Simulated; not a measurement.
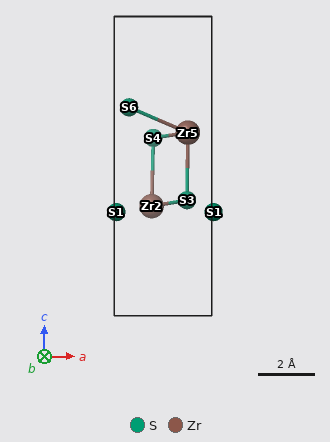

**Figure 1.** The structure (ball-and-stick view of the cell of the calculation, with the vacuum cut short, along the b axis; atoms are numbered from 1 in the order of the input). An atom can appear more than once, as a periodic image.

Run report: ZrS$_{2}$, single-point calculation

- system: ZrS$_{2}$ (slab, 6 atoms in the cell)
- method: DFT PBE+D3(BJ), scalar-relativistic, plane waves, PAW, PAW set soft_1, no spin polarisation

The structure derives from an entry of the Crystallography Open Database. Figures and captions count atoms from 1; the log counts them from 0 in places.

**The input**
```yaml
crystal:
  lattice:
    - [3.635770586, 0.0, 0.0]
    - [-1.817885293, 6.5310064194, 0.0]
    - [0.0, 0.0, 22.2748938272]
  atoms:
    - { symbol: S, position: [0.0204771299, 0.0409542598, 0.1795743688] }
    - { symbol: Zr, position: [0.3837845174, 0.7675690348, 0.1892466345] }
    - { symbol: S, position: [0.7470919048, 0.4941838097, 0.1989189003] }
    - { symbol: S, position: [0.4005306063, 0.8010613751, 0.2996570483] }
    - { symbol: Zr, position: [0.7559519385, 0.5119084911, 0.3081026703] }
    - { symbol: S, position: [0.152047169, 0.3040968916, 0.349042913] }
basis:
  ecutwfc: 420
kpoints:
  mp_grid: { grid: [8, 4, 1] }
hamiltonian:
  xc: pbe
  pseudopotentials: { kind: paw, paw: { folder: soft_1 } }
  dispersion: d3bj
scf:
  occupations: { method: gaussian, width: 0.05 }
output:
  forces: true
  eigenvalues: true
efield:
  axis: 3
  dipole_correction: true
  ramp_width: 0.04
```

Machine: 1 thread of Intel Xeon @ 2.50GHz (Skylake/Cascade Lake), 32 GiB of memory available, shared host.

Launched with:
```bash
dft run input.yaml --threads 1 --pin off --max-ram 3072MiB --backend cpu --events-out ev --progress --plain --runs-dir out
```

**Log**
```
Warning: the atoms were moved onto the symmetric positions of the space group found under crystal.symmetry.tolerance 1.0e-5 (fractional; no operation is sought that the atoms, as they stand in a round, miss by more than twice it, and no atom is moved by as much as it), and the run uses the moved positions. Before a round's move an operation carried an atom to 1.23e-5 Å from where it should land, the largest such distance. Atom 4 (counting from 0) moved farthest, by 8.39e-6 Å; the longest move in fractions of the cell, of whichever atom, is 0.23 of the tolerance, in 1 round. To run the atoms as typed, lower crystal.symmetry.tolerance until the operations that they miss are no longer found, or set crystal.symmetry.detect: false (a key that needs symmetry detection or time reversal refuses this as the deck is read). The positions used, in the order of the run's atom list: position: [0.020477129899999946, 0.0409542598, 0.1795743688]; position: [0.3837845174, 0.7675690348, 0.1892466345]; position: [0.74709190485, 0.4941838097, 0.1989189003]; position: [0.40053068754999993, 0.8010613751, 0.2996570483]; position: [0.7559542455499999, 0.5119084911, 0.3081026703]; position: [0.15204844579999996, 0.3040968916, 0.349042913];
Warning: crystal.symmetry: narrowed to the stabiliser of the k-point mesh — unitary ops 2 → 1; excluded 1 operation that carries a point of the 8×4×1 mesh (shift [0, 0, 0]) off the mesh (the run samples exactly the mesh kpoints.mp_grid names, as under crystal.symmetry.detect: false, and its converged state has the mesh's symmetry, not the crystal's; ε∞, the Born charges and the force constants of a linear response (`dielectric:` by the response, `phonons.method: dfpt`) are averaged over those of the crystal's operations that the state keeps within a tolerance, where `mesh_tensors`, `unaveraged_element` or `gamma_mean_max_change_ev_ang2` stands beside them; a row that `dielectric.field_direction` solves alone is averaged likewise, with nothing beside; a Γ-centred mesh of equal divisions is mapped onto itself by every operation and keeps the whole group, as does a half-shifted one under kpoints.further_shifts: images)
Engine: dft, x86_64-unknown-linux-gnu
Pseudopotentials: kind: paw
Pseudopotential: S, paw, valence charge 6, recommended cutoff 420 eV (normal), [file]
Pseudopotential: Zr, paw, valence charge 12, recommended cutoff 420 eV (normal), [file]
Functional definition: PBE
  parameter kappa = 0.804
  parameter beta = 0.06672455060314922
  exchange = pbe_x(kappa = kappa, mu = beta*pi^2/3)
  correlation = pbe_c(beta = beta)
Crystal: 6 atoms, lattice volume = 528.923 Å³
Basis set: ecut = 420 eV, 10313 PW (Γ), exchange–correlation on 50×96×300 points (8 copies of the dense FFT grid, shifted against one another)
Bands: 30, of which v1, the nominal top of the filled ones, is band 24 counted from 1 (23 counted from 0)
Symmetry: 1 space group operations
k-points: 18 of 32 (time reversal used)
Non-local potential: S, projectors of the file, l = 0: 2, l = 1: 2, l = 2: 1
Non-local potential: Zr, projectors of the file, l = 0: 3, l = 1: 2, l = 2: 2, l = 3: 1
PAW form: soft (Blöchl's): semilocal exchange-correlation on the pseudo side does not see the compensation charge
PAW one-centre angular grid: S, 110 points (default); XC on 64 Gauss nodes
PAW one-centre angular grid: Zr, 590 points (default); XC on 64 Gauss nodes
Initial density: superposition of atomic densities (neutral atoms: chi_scale 0, normalization atom)
Initial wavefunctions: pseudopotential atomic-orbital guess
Functional: x = pbe(κ = 0.804, μ = 0.2195149727645171), c = pbe(β = 0.06672455060314922)
SCF iter   1: F=—  HF=-11987.340693 eV  |F-HF|=—  |Δ(HF+E_count)|=         —  Δρ=2.86e-2  dr2=9.10e0  ethr=3.10e-3  p=0.000 e·Å  D=2.44e-9 V/Å  ΔV_dip=-0.00 eV  dr2_dipole=7.29e-2  V_vac-E_F(+/−)=6.87/6.87 eV  ⟨swp⟩=8.1  Hψ=2854  notcnv=0
efield: sawtooth ramp at fractional position 0.7443 (placed from the atoms, in the widest stretch of the axis that holds none; the zero of the levels goes with the place), width 0.0400; the density the first Hamiltonian is built on has a dipole p = 0.000 e·Å; the dipole correction subtracts the counter field D = 2.44e-9 V/Å, which shifts the + side's vacuum level by -0.00 eV against the − side's; the planar-averaged density in the ramp window peaks in size at 3.2e-8 e/Å³
preconditioner: auto → Resta (q_TF=auto, 1.829 Å⁻¹)  ε∞=2.4  [insulator: Δε(μ)=2.203 eV  Ē_g=7.860 eV  σ=0.050 eV  W_gap=1.00  n_scr=46 (ndim 8)  ℏωp=9.1 eV  f_vac=0.655  D(μ)=0.00/eV (n_scr^D=0)  ε∞_Penn≈2.4  vacuum switching on, ρ_ref=4.5e-3 e/Å³]
SCF iter   2: F=—  HF=-11985.134152 eV  |F-HF|=—  |Δ(HF+E_count)|=    2.21e0  Δρ=1.41e-2  dr2=2.64e0  ethr=3.10e-3  p=-0.155 e·Å  D=-5.29e-2 V/Å  ΔV_dip=1.18 eV  dr2_dipole=9.90e-2  V_vac-E_F(+/−)=6.50/5.33 eV  ⟨swp⟩=4.9  Hψ=1678  notcnv=0  defer=34
SCF iter   3: F=—  HF=-11984.874424 eV  |F-HF|=—  |Δ(HF+E_count)|=   2.60e-1  Δρ=7.79e-3  dr2=8.67e-1  ethr=3.10e-3  p=-0.021 e·Å  D=-7.01e-3 V/Å  ΔV_dip=0.16 eV  dr2_dipole=8.08e-2  V_vac-E_F(+/−)=5.34/5.18 eV  ⟨swp⟩=3.7  Hψ=1227  notcnv=0  defer=36
SCF iter   4: F=—  HF=-11984.774499 eV  |F-HF|=—  |Δ(HF+E_count)|=   9.99e-2  Δρ=4.17e-3  dr2=2.03e-1  ethr=1.81e-3  p=-0.118 e·Å  D=-4.03e-2 V/Å  ΔV_dip=0.90 eV  dr2_dipole=1.53e-3  V_vac-E_F(+/−)=5.62/4.73 eV  ⟨swp⟩=3.3  Hψ=1003  notcnv=0  defer=32
SCF iter   5: F=—  HF=-11984.750787 eV  |F-HF|=—  |Δ(HF+E_count)|=   2.37e-2  Δρ=1.55e-3  dr2=2.76e-2  ethr=4.23e-4  p=-0.096 e·Å  D=-3.30e-2 V/Å  ΔV_dip=0.73 eV  dr2_dipole=2.89e-3  V_vac-E_F(+/−)=5.33/4.59 eV  ⟨swp⟩=3.4  Hψ=882  notcnv=0  defer=32
SCF iter   6: F=—  HF=-11984.751392 eV  |F-HF|=—  |Δ(HF+E_count)|=   6.06e-4  Δρ=4.52e-4  dr2=1.67e-3  ethr=5.75e-5  p=-0.115 e·Å  D=-3.92e-2 V/Å  ΔV_dip=0.87 eV  dr2_dipole=1.84e-5  V_vac-E_F(+/−)=5.29/4.42 eV  ⟨swp⟩=2.3  Hψ=782  notcnv=0  defer=32
SCF iter   7: F=—  HF=-11984.751976 eV  |F-HF|=—  |Δ(HF+E_count)|=   5.83e-4  Δρ=1.99e-4  dr2=2.70e-4  ethr=3.48e-6  p=-0.114 e·Å  D=-3.91e-2 V/Å  ΔV_dip=0.87 eV  dr2_dipole=7.03e-7  V_vac-E_F(+/−)=5.25/4.38 eV  ⟨swp⟩=2.0  Hψ=795  notcnv=0  defer=32
SCF iter   8: F=—  HF=-11984.752130 eV  |F-HF|=—  |Δ(HF+E_count)|=   1.55e-4  Δρ=7.73e-5  dr2=7.14e-5  ethr=5.63e-7  p=-0.115 e·Å  D=-3.93e-2 V/Å  ΔV_dip=0.88 eV  dr2_dipole=9.61e-8  V_vac-E_F(+/−)=5.24/4.37 eV  ⟨swp⟩=2.0  Hψ=742  notcnv=0  defer=32
SCF iter   9: F=—  HF=-11984.752157 eV  |F-HF|=—  |Δ(HF+E_count)|=   2.65e-5  Δρ=2.95e-5  dr2=1.09e-5  ethr=1.49e-7  p=-0.115 e·Å  D=-3.92e-2 V/Å  ΔV_dip=0.87 eV  dr2_dipole=8.19e-7  V_vac-E_F(+/−)=5.24/4.36 eV  ⟨swp⟩=2.0  Hψ=748  notcnv=0  defer=32
SCF iter  10: F=—  HF=-11984.752156 eV  |F-HF|=—  |Δ(HF+E_count)|=   5.05e-7  Δρ=1.12e-5  dr2=5.39e-7  ethr=2.27e-8  p=-0.115 e·Å  D=-3.94e-2 V/Å  ΔV_dip=0.88 eV  dr2_dipole=4.03e-10  V_vac-E_F(+/−)=5.24/4.36 eV  ⟨swp⟩=2.0  Hψ=758  notcnv=0  defer=32
SCF iter  11: F=-11984.752157 eV  HF=-11984.752157 eV  |F-HF|=4.93e-8  |Δ(HF+E_count)|=   4.27e-7  Δρ=3.95e-6  dr2=9.83e-8  ethr=2.08e-10  p=-0.115 e·Å  D=-3.94e-2 V/Å  ΔV_dip=0.88 eV  dr2_dipole=7.52e-9  V_vac-E_F(+/−)=5.24/4.36 eV  ⟨swp⟩=15.3  Hψ=3125  notcnv=0
SCF 1 converged in 11 iterations: F = -11984.752157 eV  dr2 = 9.83e-8
  greatest PAW one-centre occupation: 0.997 electrons in one spin orbital (limit 2), on the Zr atom at site 4 (counted from 0), in its partial waves of l = 0
```

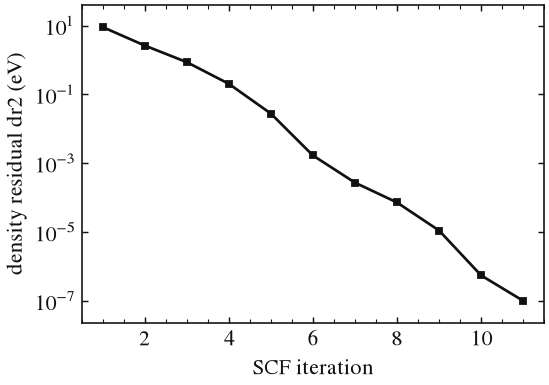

**Figure 2.** Convergence of the self-consistent field: density residual dr2 against the SCF iteration. The residual falls at every step.

```
SCF converged after 11 iterations
Free energy (F): -11984.752157 eV
Harris-Foulkes:  -11984.752157 eV  (|F-HF|=4.93e-8)
Internal energy: -11984.752157 eV  (E = F + TS)
E sigma→0 (E₀):  -11984.752157 eV
Fermi energy:    -1.587283 eV
Dipole field:    D = -0.039441 V/Å  (p = -0.115285 e·Å, saw-weighted, corrected)
Work function:   Φ+ = 5.2379 eV   Φ− = 4.3594 eV
Levels:          The Fermi level and band energies are counted from a zero that moves with the ramp; work functions are not
--- Per-component energies (eV) ---
  E_band       = -765.834854
  E_kinetic    = 1050.242428
  E_local      = -21541.714070  (includes V_loc(G=0)·N_el)
  E_nonlocal   = 284.569289
  E_hartree    = 10181.084471
  E_xc         = -663.928360
  E_vxc        = -694.476731  (∫ρ·V_xc dr)
  E_paw        = -8360.984718  (= ΣΔE_a)
  E_vpaw       = -226.137995  (= ΣTr[D̂ρ^β])
  E_aug_tail   = -0.000049  (compensation charges beyond the density's cutoff)
  E_efield     = 0.002273  (sawtooth field / dipole correction)
  E_vefield    = -0.483447  (∫n·V_field dr)
  E_ewald      = 7067.265959
  E_disp       = -1.289381  (pairwise vdW)
  E_smearing   = -0.000000  (= −TS)
  E_closure    = -0.000000  (closes the sum)
  Σ components = -11984.752157   (vs F -11984.752157, Δ=0.00e0)
--- Forces (eV/Å), atoms counted from 1 ---
  atom   1  S      0.00008077    -1.61815224    -0.46234932
  atom   2  Zr     0.00005695     2.29440106     1.06052083
  atom   3  S     -0.00013024    -0.68035063    -0.61071539
  atom   4  S      0.00001598    -0.00465983     0.00673733
  atom   5  Zr    -0.00003526    -0.00662649     0.01329954
  atom   6  S      0.00001192     0.01537765    -0.00739760
  max |Σ_I F_I| component: 9.54e-5 eV/Å
--- Band table (eV; the first three rows and the last of 18) ---
  k-point 0: bands = ["-51.2314", "-51.0668", "-29.4017", "-29.2816", "-29.1999", "-29.1118", "-29.0714", "-28.9561", "-14.6563", "-14.0327", "-13.1095", "-12.8858", "-6.2436", "-5.8960", "-5.4032", "-4.9445", "-4.6917", "-4.4549", "-3.8927", "-3.4250", "-2.8249", "-2.5686", "-2.4152", "-2.2457", "-0.9288", "-0.4272", "-0.1936", "0.0521", "0.9767", "1.1001"]
  k-point 1: bands = ["-51.2314", "-51.0668", "-29.4017", "-29.2818", "-29.1998", "-29.1118", "-29.0715", "-28.9561", "-14.6031", "-14.0000", "-13.1830", "-12.9558", "-6.0041", "-5.7403", "-5.3910", "-4.9106", "-4.6418", "-4.4098", "-3.9364", "-3.4042", "-3.0244", "-2.8781", "-2.5535", "-2.5431", "-0.9173", "-0.4311", "-0.2001", "0.0499", "0.9041", "1.0902"]
  k-point 2: bands = ["-51.2314", "-51.0668", "-29.4017", "-29.2820", "-29.1997", "-29.1118", "-29.0715", "-28.9561", "-14.5427", "-13.9668", "-13.2586", "-13.0300", "-5.8382", "-5.4681", "-5.2884", "-4.8753", "-4.5203", "-4.3584", "-4.0691", "-3.7127", "-3.2761", "-2.9369", "-2.7711", "-2.6876", "-0.9097", "-0.4486", "-0.2061", "0.0350", "0.8218", "1.0808"]
  k-point 17: bands = ["-51.2207", "-51.0561", "-29.3819", "-29.3264", "-29.2172", "-29.2039", "-29.1372", "-29.0441", "-14.1353", "-13.6861", "-13.0032", "-12.7688", "-6.2991", "-6.0812", "-5.1596", "-4.8781", "-4.7627", "-4.4675", "-4.2243", "-4.0093", "-3.4836", "-3.3482", "-3.1266", "-2.8227", "-0.6885", "-0.4977", "0.5215", "0.6972", "1.2309", "1.3395"]
```

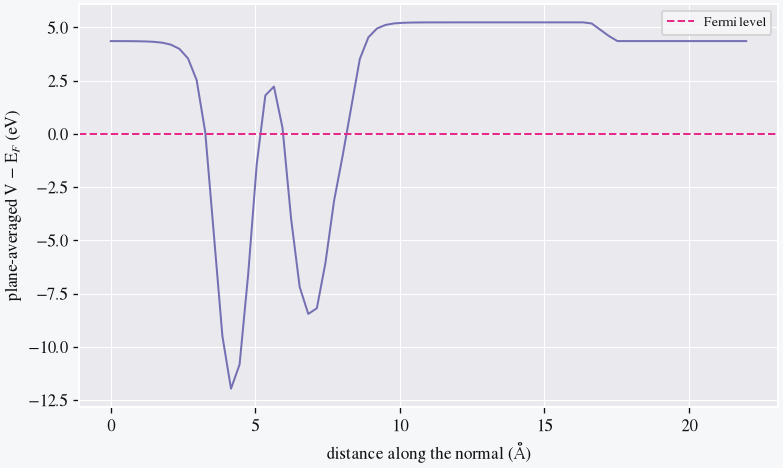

**Figure 3.** Plane average of the electrostatic potential energy of an electron across the cell, from the Fermi level. The vacuum level lies 5.24 eV above the Fermi level on the upper side and 4.36 eV on the lower.

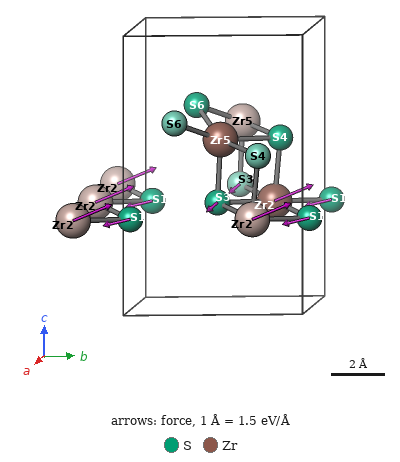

**Figure 4.** Forces on the atoms as pink arrows (ball-and-stick view of the cell of the calculation, with the vacuum cut short, seen slightly off an axis; neighbours outside the cell are drawn fainter; atoms are numbered from 1 in the order of the input); the smallest are left out. The largest act on Zr2 (2.53 eV/Å); S1 (1.68 eV/Å); S3 (0.91 eV/Å). The geometry is not a stationary point of this energy.

**Summary**

| quantity | value |
| --- | --- |
| outcome | converged |
| electrons treated | 48 |
| free energy | −11984.7522 eV |
| work function, top face | 5.24 eV |
| work function, bottom face | 4.36 eV |
| Fermi energy | −1.587 eV |
| gap on the k-point mesh | 1.32 eV |
| work function (upper face) | 5.24 eV |
| largest force (length of the vector) | 2.528 eV/Å |
| wall time | 29 s |
| peak memory | 0.69 GiB |

**Notes**

The program warns: the structure was made exactly symmetric; the k-point mesh lowers the symmetry that the run can use.
